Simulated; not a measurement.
# EuAl2Ga2: parallel and opposed starts, part 2 of 2

A self-consistent run ends on one state, which hangs on the start. Several orders of EuAl2Ga2 are therefore started and their energies compared.

Plane-wave spin-polarised DFT; first run at PBEsol with U = 6 eV on Eu f; each input names its own settings.

So far, largest site moment (μB): step 2 (order 1, typed as ferro +) 6.93; step 3 (order 2, typed as antiferro q=(0,0,1/2) +−) 6.92.

In doubt: couplings from runs with rigid moments are approximate, which bears on exchange couplings and what follows from them.

## (4) Order 3, typed as antiferro q=(0,1/2,0) +−

Level of this step: PBEsol with U = 6 eV on Eu f; plane-wave spin-polarised DFT, collinear, default PAW files, self-consistent single point.

A self-consistent run from these starting moments shows which magnetic state they lead to.

This order needs a doubled cell of 10 atoms.

This run holds the same structure in another cell (b 6.258 → 12.516 Å, c 12.516 → 6.258 Å).

Contents of input.yaml:

```yaml
crystal:
  lattice:
    - [-2.1361520742, 2.1361520742, 5.4806055178]
    - [4.2723041484, -4.2723041484, 10.9612110356]
    - [2.1361520742, 2.1361520742, -5.4806055178]
  atoms:
    - { symbol: Eu, position: [0.0, 0.0, 0.0], spin: 7.0 }
    - { symbol: Eu, position: [0.0, 0.5, 0.0], spin: -7.0 }
    - { symbol: Al, position: [0.75, 0.125, 0.5] }
    - { symbol: Al, position: [0.75, 0.625, 0.5] }
    - { symbol: Al, position: [0.25, 0.375, 0.5] }
    - { symbol: Al, position: [0.25, 0.875, 0.5] }
    - { symbol: Ga, position: [0.61412168, 0.30706084, 0.0] }
    - { symbol: Ga, position: [0.61412168, 0.80706084, 0.0] }
    - { symbol: Ga, position: [0.38587832, 0.19293916, 0.0] }
    - { symbol: Ga, position: [0.38587832, 0.69293916, 0.0] }
magnetization:
  spin_polarized: true
kpoints:
  mp_grid: { grid: [14, 7, 14] }
hamiltonian:
  xc: pbesol
  hubbard:
    sites: [{ species: Eu, l: f, u_eff: 6.0 }]
    projectors: ortho-atomic
scf:
  occupations: { method: fermi_dirac, width: 0.1 }
  lower_state_search: "off"
checkpoint:
  write: ground.run
  compress: false
  write_wavefunctions: false
  write_every: 100000
```

Started as:

```bash
> dft run input.yaml --threads 4 --pin off --max-ram 8192MiB --backend cpu --events-out ev --progress --plain --runs-dir out
```

Numbers of over 12 decimals in the logs are rounded to 6 here.

Output:

```text
[...]
Crystal: 10 atoms, lattice volume = 200.070 Å³
Basis set: ecut = 420 eV, 3925 PW (Γ), FFT grids on a1+a3, a2+2a3, a3
Bands: 68, of which v1, the nominal top of the filled ones, is band 49 counted from 1 (48 counted from 0)
Symmetry: 4 space group operations
[...]
k-points: 372 of 1372
[...]
Starting moments: Σ|m| = 14 μB on 2 of 10 sites
[...]
Free energy (F): -34403.588504 eV
[...]
Internal energy: -34403.483790 eV  (E = F + TS)
E sigma→0 (E₀):  -34403.536147 eV
Entropy (-TS):   -0.104714 eV (-10.471 meV/atom)
Fermi energy:    10.177316 eV
[...]
Occupation matrices written to <dir>
[key lines of the parts left out:]
SCF converged after 17 iterations
Magnetization: 0.0000 μB (49.0000 up, 49.0000 down)
```

Wall time 2.4 min (4 threads of Intel Xeon Platinum 8223CL at 3.00GHz (Skylake/Cascade Lake), shared host); peak memory 6.5 GiB.

Site moment by atom:

```csv
atom,site moment (μB)
Eu1,6.92
Eu2,-6.92
Al3,0.00
Al4,0.00
Al5,0.00
Al6,0.00
Ga7,0.00
Ga8,0.00
Ga9,0.00
Ga10,0.00
```

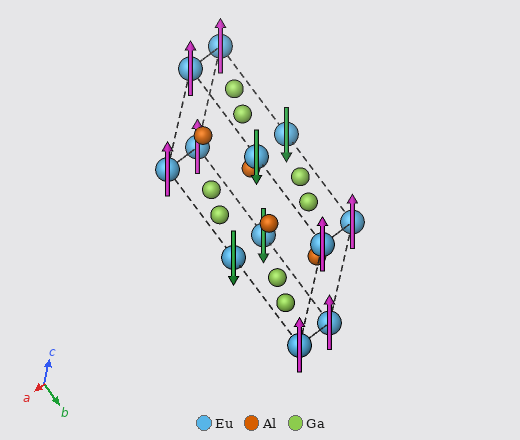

Site moment as arrows, the longest 6.92 μB. Up and down stand for the sign. Arrows give size and sign along the axis of quantisation, drawn up and down the page. The two directions have two colours. Some periodic images of atoms are drawn too.

The run ends antiferromagnetic, with moments up to 6.92 μB, 0.526 meV an atom above the first run in free energy.

## (5) Order 4, typed as antiferro q=(1/2,1/2,1/2) +−

The density is converged from the given moments; the state reached depends on that start.

The cell is doubled to 10 atoms to hold this order.

This run holds the same structure in another cell (a 6.258 → 12.516 Å, b 12.516 → 10.961 Å, c 6.258 → 4.272 Å, α 140.1 → 90.0°, β 140.1 → 70.0°, γ 57.7 → 28.9°).

input.yaml, the sections that differ from step 4:

```yaml
crystal:
  lattice:
    - [-4.2723041484, 4.2723041484, 10.9612110356]
    - [0.0, 0.0, 10.9612110356]
    - [0.0, 4.2723041484, 0.0]
  atoms:
    - { symbol: Eu, position: [0.0, 0.0, 0.0], spin: 7.0 }
    - { symbol: Eu, position: [0.5, 0.0, 0.0], spin: -7.0 }
    - { symbol: Al, position: [0.0, 0.25, 0.5] }
    - { symbol: Al, position: [0.5, 0.25, 0.5] }
    - { symbol: Al, position: [0.5, 0.75, 0.5] }
    - { symbol: Al, position: [0.0, 0.75, 0.5] }
    - { symbol: Ga, position: [0.0, 0.61412168, 0.0] }
    - { symbol: Ga, position: [0.5, 0.61412168, 0.0] }
    - { symbol: Ga, position: [0.0, 0.38587832, 0.0] }
    - { symbol: Ga, position: [0.5, 0.38587832, 0.0] }
kpoints:
  mp_grid: { grid: [7, 14, 14] }
# magnetization, hamiltonian, scf, checkpoint: as in step 4
```

Output:

```text
[...]
Crystal: 10 atoms, lattice volume = 200.070 Å³
Basis set: ecut = 420 eV, 3901 PW (Γ)
Bands: 68, of which v1, the nominal top of the filled ones, is band 49 counted from 1 (48 counted from 0)
Symmetry: 16 space group operations
[...]
k-points: 144 of 1372
[...]
Starting moments: Σ|m| = 14 μB on 2 of 10 sites
[...]
Free energy (F): -34403.594476 eV
[...]
Internal energy: -34403.488874 eV  (E = F + TS)
E sigma→0 (E₀):  -34403.541675 eV
Entropy (-TS):   -0.105602 eV (-10.560 meV/atom)
Fermi energy:    10.170561 eV
[...]
Occupation matrices written to <dir>
[key lines of the parts left out:]
SCF converged after 15 iterations
Magnetization: 0.0000 μB (49.0000 up, 49.0000 down)
```

The job ended after 52 s (4 threads; peak memory 3.2 GiB).

The run ends antiferromagnetic, with moments up to 6.93 μB, 0.0712 meV an atom below the first run in free energy.

## (6) Energies of the orders

Lowest of the starts tried; no proof of the ground state. Ranking, by row:

| typed order | final state | order kept | energy over the lowest (meV an atom) | energy (meV a magnetic atom) | largest moment (μB) | net moment (μB a cell) | atoms |
| --- | --- | --- | --- | --- | --- | --- | --- |
| antiferro q=(1/2,1/2,1/2) +- | antiferromagnetic | yes | 0 | 0 | 6.927 | 0 | 10 |
| ferro + | ferromagnetic | yes | 0.071 | 0.356 | 6.925 | 7.074 | 5 |
| antiferro q=(0,1/2,0) +- | antiferromagnetic | yes | 0.597 | 2.986 | 6.923 | 0 | 10 |
| antiferro q=(0,0,1/2) +- | antiferromagnetic | yes | 0.705 | 3.524 | 6.922 | 0 | 10 |

## (7) Do the couplings give these energies?

Couplings from a run on the lowest state (rigid moments), the nearest shells, then any above a tenth of the largest J:

| pair | distance (Å) | mean J (meV) | range within the shell (meV) |
| --- | --- | --- | --- |
| Eu–Eu | 4.27 | 0.435 | 0 |
| Eu–Eu | 6.04 | 0.107 | 0 |
| Eu–Eu | 6.26 | 0.0300 | 0 |
| Eu–Eu | 8.54 | -0.00525 | 0 |
| Eu–Eu | 8.70 | 0.0145 | 0 |
| Eu–Eu | 9.55 | -0.00276 | 0 |
| Eu–Eu | 10.59 | -0.101 | 0 |

With E = −Σ J e·e over ordered pairs, summed pair by pair out to 10.96 Å, the orders cost (meV a magnetic atom):

```csv
typed order,self-consistent,from the couplings
"antiferro q=(1/2,1/2,1/2) +-",0.0,0.0
ferro +,0.4,0.7
"antiferro q=(0,1/2,0) +-",3.0,2.8
"antiferro q=(0,0,1/2) +-",3.5,3.8
```

## (8) What came out

- lowest state found: antiferromagnetic (typed antiferro q=(1/2,1/2,1/2) +−)
- largest site moment in that state: 6.93 μB
- net moment a cell in that state: 0 μB
- next state: ferromagnetic, 0.356 meV a magnetic atom higher

**Reading.** Of the runs that finished, the antiferromagnetic state from the start «antiferro q=(1/2,1/2,1/2) +−» lies lowest, with moments up to 6.93 μB, 0.36 meV a magnetic atom below the next, a ferromagnetic state. The two lowest states lie so close that the mesh, the functional or spin–orbit coupling could swap them. The moments on Eu change by no more than 1 % between the orders, so they keep their size. The couplings rank the orders as the self-consistent runs do; the largest miss is 0.313 meV, on an order at 0.356 meV. These are free energies at a smearing of 0.1 eV; extrapolated to zero width the step to the next state is 0.178 meV a magnetic atom.

What this leaves open: Only free energies at a smearing of 0.1 eV are compared; with states at the Fermi level the differences shift at zero width. Only 4 distinct collinear end states were compared; further patterns, canted and longer-period orders are not in the ranking. The cell is a computed entry of a database, at its computed volume; whether it is the phase that this substance takes at low temperature was not checked, so the results belong to this structure alone. The program's own search for lower states was off in the run that this rests on. The 4f shell is half filled, so it carries no orbital moment to first order.

[Logs and program files are shortened in this print: banners, set-up blocks, solver, clock and traceback lines can be left out without a mark of their own.]

[Logs are printed without paths, hosts, clocks, repeated set-up lines and the standing remarks that a program may print on its own settings, such as how far it seeks lower states.]

[Hosts, paths, dates, database ids (printed as entryN), source tags and the programs' standing remarks are cut or masked in the printed files.]

[Where a cell is said to come from a database of computed structures, the database is the Materials Project.]
